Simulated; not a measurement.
# Valence band of TaSe₂ at several photon energies

TaSe₂ in the hexagonal space group P6₃/mmc, a = 3.460 Å and c = 25.180 Å. Computed with r²SCAN (a plane-wave cutoff of 500 eV and 12 × 12 × 1 k-points); the density of states was taken on 12 × 12 × 2 k-points. Each shell's density of states is weighted with its atomic cross section and its angular factor (linearly polarised light, analyser at 0°) and broadened (Gaussian of 0.6 eV, Lorentzian of 0.05 eV).

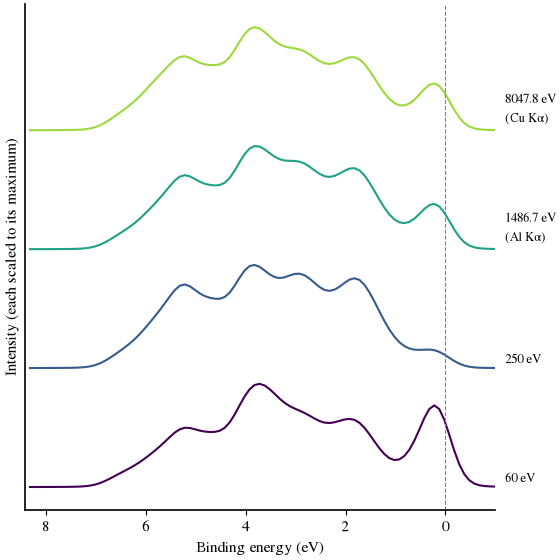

Shares of the plotted intensity:

| photon energy | Se 4p (%) | Ta 5d (%) | Se 4s (%) |
| --- | --- | --- | --- |
| 60 eV | 10 | 87 | 2 |
| 250 eV | 90 | 3 | 6 |
| 1486.7 eV (Al Kα) | 58 | 37 | 4 |
| 8047.8 eV (Cu Kα) | 45 | 40 | 11 |

The strongest peak in the plot stays near 3.8 eV at every photon energy. Se 4p gives 10 % of the plotted intensity at 60 eV and 45 % at 8047.8 eV. The share of Ta 5d dips to 3 % at 250 eV, near the Cooper minimum of this shell. Another strong line lies outside the plot: Se 4s at 13.5 eV.

The levels are Kohn–Sham ones, so measured peaks can lie elsewhere, and satellites and background are missing. Spin–orbit coupling is left out; with Ta it would split and shift some states.

Measured cost: 81 s on 2 threads of Arm Neoverse V2, shared host (SCF, fields at the nuclei and DOS, r2SCAN, TaSe2, 12 atoms, k-mesh 12×12×1, cutoff 500 eV, dense mesh 12×12×2).
